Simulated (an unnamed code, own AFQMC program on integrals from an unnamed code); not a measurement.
**CH2Si (singlet): AFQMC on the coupled-cluster ladder, cc-pVDZ**

How near does AFQMC come to the top of the ladder for CH2Si (singlet)?

Computed with the unnamed code, Gaussian basis, and an in-house AFQMC program on its integrals; all values are calculated. Level: cc-pVDZ, frozen cores.

To be run: CCSD(T) on RHF; PBE (unrestricted); CCSDT(Q) on RHF; r2SCAN (unrestricted); PBE0 (unrestricted); CCSDTQ on RHF; B3LYP (unrestricted); CCSD(T) on RHF; CCSD(T) on RHF; wB97M-V (unrestricted); B2PLYP (unrestricted); PBE (unrestricted); r2SCAN (unrestricted); PBE0 (unrestricted); B3LYP (unrestricted); wB97M-V (unrestricted); B2PLYP (unrestricted); Phaseless AFQMC, CISD trial on RHF; Phaseless AFQMC, single-determinant trial on RHF; Free-projection AFQMC, CISD trial on RHF; UHF; CCSD(T) on UHF; CCSDT(Q) on UHF; CCSDTQ on UHF; Phaseless AFQMC, CISD trial on UHF; Phaseless AFQMC, single-determinant trial on UHF.

1 further run of the same task is left out (it didn't finish).

## Step 1: What is computed

The geometry is a PBE0/def2-TZVP stationary point (not a proven minimum).

4 atoms, charge 0, spin multiplicity 1.

Atoms are counted from 1 here; the program's logs count them from 0.

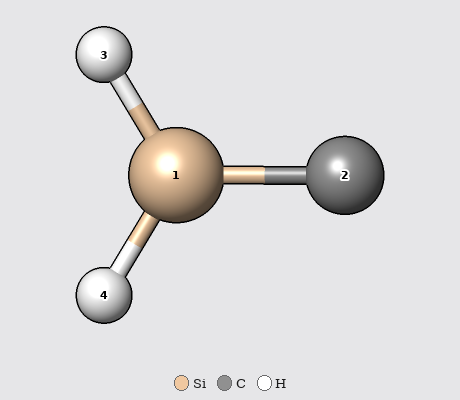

The geometry (silicon light orange, carbon grey, hydrogen white); atoms are numbered from 1 in the order of the file.

## Step 2: CCSD(T) on RHF

Contents of in.yaml:

```yaml
crystal:
  periodic: [false, false, false]
  atoms:
    - {symbol: Si, position_ang: [0.000000, 0.000000, 0.469659]}
    - {symbol: C, position_ang: [0.000000, 0.000000, -1.304890]}
    - {symbol: H, position_ang: [0.000000, 1.271280, 1.231239]}
    - {symbol: H, position_ang: [0.000000, -1.271280, 1.231239]}
basis:
  gaussian: {orbitals: cc-pVDZ}
magnetization: {spin_polarized: false}
correlation: {method: ccsd_t, electrons: outside_noble_gas, hamiltonian_folder: ham}
```

Command:

```bash
dft run in.yaml --threads 1 --pin off --events-out ev --progress --plain --max-ram 16896MiB --backend cuda --devices 0, --max-vram 18GiB
```

Output, shortened:

```text
Functional definition: HF
  name "HF"
  cite "Fock, Z. Phys. 61, 126 (1930) doi:10.1007/BF01340294"
  parent pbe
[...]
402 factors; integrals over basis functions are off by at most 1.2e-3 eV
[...]
mean field -8918.41576357 eV, -327.7457341919 hartree, gradient 1.8e-6 eV, S^2 0.000000; 1 other end points of the search recorded, 0 dependent functions left out; unrestricted orbitals would lower it
determinant -8918.41576357 eV, -327.7457341919 hartree, with singles and doubles -8924.92304393 eV, -327.9848723343 hartree
determinant -8915.66952572 eV, -327.6448118124 hartree, with singles and doubles -8921.74890650 eV, -327.8682249353 hartree
6 core orbitals not correlated: weight in the atoms' cores, before any rotation towards them, 1.000 or more for the frozen orbitals, at most 0.000 for the correlated occupied ones
reference -8918.41576357 eV, -327.7457341919 hartree; 5, 5 occupied and 31, 31 virtual orbitals, 402 factors
second order -5.35692597 eV of doubles, -0.00000000 eV of singles
cycle   1  -6.50774417 eV  change   -4.6e-4 eV  update   1.6e-3
[...]
cycle   9  -6.50877930 eV  change    1.3e-6 eV  update   1.7e-6
perturbative correction -0.27543200 eV, -0.0101219393 hartree
Total energy: -8925.19997487 eV, -327.9950493587 hartree
```

Wall time 3.2 s (1 × NVIDIA H100 80GB HBM3 with 1 thread of AMD EPYC 7R13 (Zen 3), shared host); peak host memory 1.4 GiB.

From the report: correlation -6.7842 eV; T1 0.024; largest double amplitude 0.17.

This run also writes the integrals to the folder ham.

## Step 3: PBE (unrestricted)

in.yaml, as its differences from that of step 2:

```diff
@@ -9,3 +9,4 @@
   gaussian: {orbitals: cc-pVDZ}
-magnetization: {spin_polarized: false}
-correlation: {method: ccsd_t, electrons: outside_noble_gas, hamiltonian_folder: ham}
+magnetization: {spin_polarized: true, initial_magnetization: 0}
+hamiltonian: {xc: {name: PBE}}
+output: {orbitals: {seedname: orbitals}}
```

Command:

```bash
dft run in.yaml --threads 1 --pin off --events-out ev --progress --plain --max-ram 5632MiB --backend cpu
```

Output, shortened:

```text
Functional definition: PBE
  name "PBE"
  cite "Perdew, Burke & Ernzerhof, Phys. Rev. Lett. 77, 3865 (1996) doi:10.1103/PhysRevLett.77.3865"
  parent pbe
[...]
534 factors; their error is unknown
[...]
mean field -8935.29097700 eV, -328.3658868469 hartree, gradient 9.0e-6 eV, S^2 0.501941; 18 other end points of the search recorded, 0 dependent functions left out
reference -8935.29100367 eV, -328.3658878269 hartree; 11, 11 occupied and 31, 31 virtual orbitals, 534 factors
Total energy: -8935.29100367 eV, -328.3658878269 hartree
```

Wall time 6.5 s (1 thread of AMD EPYC 7R13 (Zen 3), shared host); peak memory 1.4 GiB.

From the report: ⟨S²⟩ of the determinant 0.502 (pure singlet: 0.00). The determinant is far from a pure spin state, so its energy mixes those of several spin states (harmless only where they are near-degenerate, as at dissociation).

## Step 4: CCSDT(Q) on RHF

in.yaml, as its differences from that of step 3:

```diff
@@ -9,4 +9,3 @@
   gaussian: {orbitals: cc-pVDZ}
-magnetization: {spin_polarized: true, initial_magnetization: 0}
-hamiltonian: {xc: {name: PBE}}
-output: {orbitals: {seedname: orbitals}}
+magnetization: {spin_polarized: false}
+correlation: {method: ccsdt_q, electrons: outside_noble_gas}
```

Command:

```bash
dft run in.yaml --threads 1 --pin off --events-out ev --progress --plain --max-ram 16896MiB --backend cuda --devices 0, --max-vram 18GiB
```

Output, shortened:

```text
Functional definition: HF
  name "HF"
  cite "Fock, Z. Phys. 61, 126 (1930) doi:10.1007/BF01340294"
  parent pbe
[...]
787 factors; integrals over basis functions are off by at most 2.3e-7 eV
[...]
mean field -8918.41581213 eV, -327.7457359765 hartree, gradient 1.9e-6 eV, S^2 0.000000; 1 other end points of the search recorded, 0 dependent functions left out; unrestricted orbitals would lower it
[...]
reference -8918.41581213 eV, -327.7457359765 hartree; 5, 5 occupied and 31, 31 virtual orbitals, 787 factors
second order -5.35696807 eV of doubles, -0.00000000 eV of singles
cycle   1  -6.05611425 eV  change   -7.0e-1 eV  update   1.0e-1
[...]
cycle  22  -6.82591015 eV  change   -4.4e-7 eV  update   8.6e-7
perturbative correction -0.02493181 eV, -0.0009162270 hartree
Total energy: -8925.26665409 eV, -327.9974997747 hartree
```

Wall time 6 s (1 × NVIDIA H100 80GB HBM3 with 1 thread of AMD EPYC 7R13 (Zen 3), shared host); peak host memory 1.4 GiB.

From the report: correlation -6.8508 eV; T1 0.026; largest double amplitude 0.19.

## Step 5: r2SCAN (unrestricted)

in.yaml, as its differences from that of step 4:

```diff
@@ -9,3 +9,3 @@
   gaussian: {orbitals: cc-pVDZ}
-magnetization: {spin_polarized: false}
-correlation: {method: ccsdt_q, electrons: outside_noble_gas}
+magnetization: {spin_polarized: true, initial_magnetization: 0}
+hamiltonian: {xc: {name: r2SCAN}}
```

Command:

```bash
dft run in.yaml --threads 1 --pin off --events-out ev --progress --plain --max-ram 5632MiB --backend cpu
```

Output, shortened:

```text
Functional definition: r2SCAN
  name "r2SCAN"
  cite "Furness, Kaplan, Ning, Perdew & Sun, J. Phys. Chem. Lett. 11, 8208 (2020) doi:10.1021/acs.jpclett.0c02405"
  cite "Furness, Kaplan, Ning, Perdew & Sun, J. Phys. Chem. Lett. 11, 9248 (2020) doi:10.1021/acs.jpclett.0c03077"
  parent r2scan
[...]
534 factors; their error is unknown
[...]
mean field -8939.47517709 eV, -328.5196533642 hartree, gradient 6.3e-6 eV, S^2 0.639403; 13 other end points of the search recorded, 0 dependent functions left out
reference -8939.47518534 eV, -328.5196536675 hartree; 11, 11 occupied and 31, 31 virtual orbitals, 534 factors
Total energy: -8939.47518534 eV, -328.5196536675 hartree
```

It took 13 s on 1 thread of AMD EPYC 7R13 (Zen 3), shared host; peak memory 1.4 GiB.

From the report: ⟨S²⟩ of the determinant 0.639 (pure singlet: 0.00). The determinant is far from a pure spin state, so its energy mixes those of several spin states (harmless only where they are near-degenerate, as at dissociation).

## Step 6: PBE0 (unrestricted)

in.yaml, as its differences from that of step 5:

```diff
@@ -10,2 +10,3 @@
 magnetization: {spin_polarized: true, initial_magnetization: 0}
-hamiltonian: {xc: {name: r2SCAN}}
+hamiltonian: {xc: {name: PBE0}}
+output: {orbitals: {seedname: orbitals}}
```

The command is unchanged.

Output, shortened:

```text
Functional definition: PBE0
  name "PBE0"
  cite "Adamo & Barone, J. Chem. Phys. 110, 6158 (1999) doi:10.1063/1.478522"
  cite "Perdew, Burke & Ernzerhof, Phys. Rev. Lett. 77, 3865 (1996) doi:10.1103/PhysRevLett.77.3865"
  parent pbe
[...]
402 factors; integrals over basis functions are off by at most 1.2e-3 eV
[...]
mean field -8936.08553843 eV, -328.3950864410 hartree, gradient 1.1e-5 eV, S^2 0.544426; 7 other end points of the search recorded, 0 dependent functions left out
reference -8936.08555841 eV, -328.3950871751 hartree; 11, 11 occupied and 31, 31 virtual orbitals, 402 factors
Total energy: -8936.08555841 eV, -328.3950871751 hartree
```

It took 2.8 s on 1 thread of AMD EPYC 7R13 (Zen 3), shared host; peak memory 1.4 GiB.

From the report: ⟨S²⟩ of the determinant 0.544 (pure singlet: 0.00). The determinant is far from a pure spin state, so its energy mixes those of several spin states (harmless only where they are near-degenerate, as at dissociation).

## Step 7: CCSDTQ on RHF

in.yaml, as its differences from that of step 6:

```diff
@@ -9,4 +9,3 @@
   gaussian: {orbitals: cc-pVDZ}
-magnetization: {spin_polarized: true, initial_magnetization: 0}
-hamiltonian: {xc: {name: PBE0}}
-output: {orbitals: {seedname: orbitals}}
+magnetization: {spin_polarized: false}
+correlation: {method: ccsdtq, electrons: outside_noble_gas}
```

Command:

```bash
dft run in.yaml --threads 1 --pin off --events-out ev --progress --plain --max-ram 16896MiB --backend cuda --devices 0, --max-vram 18GiB
```

Output, shortened:

```text
Functional definition: HF
  name "HF"
  cite "Fock, Z. Phys. 61, 126 (1930) doi:10.1007/BF01340294"
  parent pbe
[...]
787 factors; integrals over basis functions are off by at most 2.3e-7 eV
[...]
mean field -8918.41581213 eV, -327.7457359765 hartree, gradient 1.9e-6 eV, S^2 0.000000; 1 other end points of the search recorded, 0 dependent functions left out; unrestricted orbitals would lower it
[...]
6 core orbitals not correlated: weight in the atoms' cores, before any rotation towards them, 1.000 or more for the frozen orbitals, at most 0.000 for the correlated occupied ones
reference -8918.41581213 eV, -327.7457359765 hartree; 5, 5 occupied and 31, 31 virtual orbitals, 787 factors
second order -5.35696807 eV of doubles, -0.00000000 eV of singles
cycle   1  -6.05611425 eV  change   -7.0e-1 eV  update   1.0e-1
[...]
cycle  23  -6.85111226 eV  change    5.2e-7 eV  update   1.2e-6
Total energy: -8925.26692439 eV, -327.9975097081 hartree
```

Wall time 15 s (1 × NVIDIA H100 80GB HBM3 with 1 thread of AMD EPYC 7R13 (Zen 3), shared host); peak host memory 1.4 GiB.

From the report: correlation -6.8511 eV; T1 0.026; largest double amplitude 0.19.

## Step 8: B3LYP (unrestricted)

in.yaml, as its differences from that of step 7:

```diff
@@ -9,3 +9,3 @@
   gaussian: {orbitals: cc-pVDZ}
-magnetization: {spin_polarized: false}
-correlation: {method: ccsdtq, electrons: outside_noble_gas}
+magnetization: {spin_polarized: true, initial_magnetization: 0}
+hamiltonian: {xc: {name: B3LYP}}
```

Command:

```bash
dft run in.yaml --threads 1 --pin off --events-out ev --progress --plain --max-ram 5632MiB --backend cpu
```

Output, shortened:

```text
Functional definition: B3LYP
  name "B3LYP"
  cite "Stephens, Devlin, Chabalowski & Frisch, J. Phys. Chem. 98, 11623 (1994) doi:10.1021/j100096a001"
  cite "Becke, Phys. Rev. A 38, 3098 (1988) doi:10.1103/PhysRevA.38.3098"
  cite "Lee, Yang & Parr, Phys. Rev. B 37, 785 (1988) doi:10.1103/PhysRevB.37.785"
  cite "Vosko, Wilk & Nusair, Can. J. Phys. 58, 1200 (1980) doi:10.1139/p80-159"
[...]
402 factors; integrals over basis functions are off by at most 1.2e-3 eV
[...]
mean field -8941.49322756 eV, -328.5938153510 hartree, gradient 1.0e-5 eV, S^2 0.445880; 7 other end points of the search recorded, 0 dependent functions left out
reference -8941.49341806 eV, -328.5938223518 hartree; 11, 11 occupied and 31, 31 virtual orbitals, 402 factors
Total energy: -8941.49341806 eV, -328.5938223518 hartree
```

Wall time 2.6 s (1 thread of AMD EPYC 7R13 (Zen 3), shared host); peak memory 1.4 GiB.

From the report: ⟨S²⟩ of the determinant 0.446 (pure singlet: 0.00).

## Step 9: CCSD(T) on RHF

in.yaml, as its differences from that of step 8:

```diff
@@ -8,4 +8,4 @@
 basis:
-  gaussian: {orbitals: cc-pVDZ}
-magnetization: {spin_polarized: true, initial_magnetization: 0}
-hamiltonian: {xc: {name: B3LYP}}
+  gaussian: {orbitals: def2-TZVPP}
+magnetization: {spin_polarized: false}
+correlation: {method: ccsd_t, electrons: outside_noble_gas}
```

Command:

```bash
dft run in.yaml --threads 1 --pin off --events-out ev --progress --plain --max-ram 16896MiB --backend cuda --devices 0, --max-vram 18GiB
```

Output, shortened:

```text
Functional definition: HF
  name "HF"
  cite "Fock, Z. Phys. 61, 126 (1930) doi:10.1007/BF01340294"
  parent pbe
[...]
589 factors; integrals over basis functions are off by at most 1.4e-3 eV
[...]
mean field -8918.99827947 eV, -327.7671412562 hartree, gradient 2.0e-6 eV, S^2 0.000000; 1 other end points of the search recorded, 0 dependent functions left out; unrestricted orbitals would lower it
[...]
reference -8918.99827947 eV, -327.7671412562 hartree; 5, 5 occupied and 90, 90 virtual orbitals, 589 factors
second order -6.51569630 eV of doubles, -0.00000000 eV of singles
cycle   1  -7.55215760 eV  change   -4.2e-1 eV  update   2.6e-2
[...]
cycle  10  -7.57565035 eV  change    5.4e-6 eV  update   8.8e-6
perturbative correction -0.38945834 eV, -0.0143123299 hartree
Total energy: -8926.96338816 eV, -328.0598536016 hartree
```

Run time: 6 s. Hardware: 1 × NVIDIA H100 80GB HBM3 with 1 thread of AMD EPYC 7R13 (Zen 3), shared host; peak host memory 1.4 GiB.

From the report: correlation -7.9651 eV; T1 0.024; largest double amplitude 0.14.

## Step 10: CCSD(T) on RHF

in.yaml, as its differences from that of step 9:

```diff
@@ -8,3 +8,3 @@
 basis:
-  gaussian: {orbitals: def2-TZVPP}
+  gaussian: {orbitals: "def2-QZVPP.json"}
 magnetization: {spin_polarized: false}
```

Launched as before.

Output, shortened:

```text
Functional definition: HF
  name "HF"
  cite "Fock, Z. Phys. 61, 126 (1930) doi:10.1007/BF01340294"
  parent pbe
[...]
1102 factors; integrals over basis functions are off by at most 9.6e-4 eV
[...]
mean field -8919.28478516 eV, -327.7776701464 hartree, gradient 6.9e-7 eV, S^2 0.000000; 1 other end points of the search recorded, 0 dependent functions left out; unrestricted orbitals would lower it
[...]
reference -8919.28478516 eV, -327.7776701464 hartree; 5, 5 occupied and 176, 176 virtual orbitals, 1102 factors
second order -6.96872054 eV of doubles, -0.00000000 eV of singles
cycle   1  -7.88106812 eV  change   -5.5e-1 eV  update   2.9e-2
[...]
cycle  10  -7.91877030 eV  change    5.9e-6 eV  update   9.4e-6
perturbative correction -0.42203177 eV, -0.0155093815 hartree
Total energy: -8927.62558724 eV, -328.0841889690 hartree
```

Wall time 7 s (1 × NVIDIA H100 80GB HBM3 with 1 thread of AMD EPYC 7R13 (Zen 3), shared host); peak host memory 1.4 GiB.

From the report: correlation -8.3408 eV; T1 0.024; largest double amplitude 0.12.

## Step 11: wB97M-V (unrestricted)

in.yaml, as its differences from that of step 10:

```diff
@@ -8,4 +8,5 @@
 basis:
-  gaussian: {orbitals: "def2-QZVPP.json"}
-magnetization: {spin_polarized: false}
-correlation: {method: ccsd_t, electrons: outside_noble_gas}
+  gaussian: {orbitals: cc-pVDZ}
+magnetization: {spin_polarized: true, initial_magnetization: 0}
+hamiltonian: {xc: {name: wB97M-V}}
+output: {orbitals: {seedname: orbitals}}
```

Command:

```bash
dft run in.yaml --threads 1 --pin off --events-out ev --progress --plain --max-ram 5632MiB --backend cpu
```

Output, shortened:

```text
Functional definition: wB97M-V
  name "wB97M-V"
  cite "Mardirossian & Head-Gordon, J. Chem. Phys. 144, 214110 (2016) doi:10.1063/1.4952647"
  cite "Becke, J. Chem. Phys. 107, 8554 (1997) doi:10.1063/1.475007"
  cite "Vydrov & Van Voorhis, J. Chem. Phys. 133, 244103 (2010) doi:10.1063/1.3521275"
  # Of w^i u^j: cxij and so on, Table III.
[...]
  gx(w, u) = 1 - cx + cx01*u + cx10*w
[...]
402 factors; integrals over basis functions are off by at most 1.2e-3 eV
142 factors; integrals over basis functions are off by at most 7.8e-6 eV
[...]
mean field -8939.66247492 eV, -328.5265364324 hartree, gradient 2.6e-6 eV, S^2 0.021503; 6 other end points of the search recorded, 0 dependent functions left out
reference -8939.66250676 eV, -328.5265376024 hartree; 11, 11 occupied and 31, 31 virtual orbitals, 402 factors
Total energy: -8939.66250676 eV, -328.5265376024 hartree
```

Run time: 14 s. Hardware: 1 thread of AMD EPYC 7R13 (Zen 3), shared host; peak memory 1.4 GiB.

From the report: ⟨S²⟩ of the determinant 0.022 (pure singlet: 0.00).

[end of part 1 of 3]
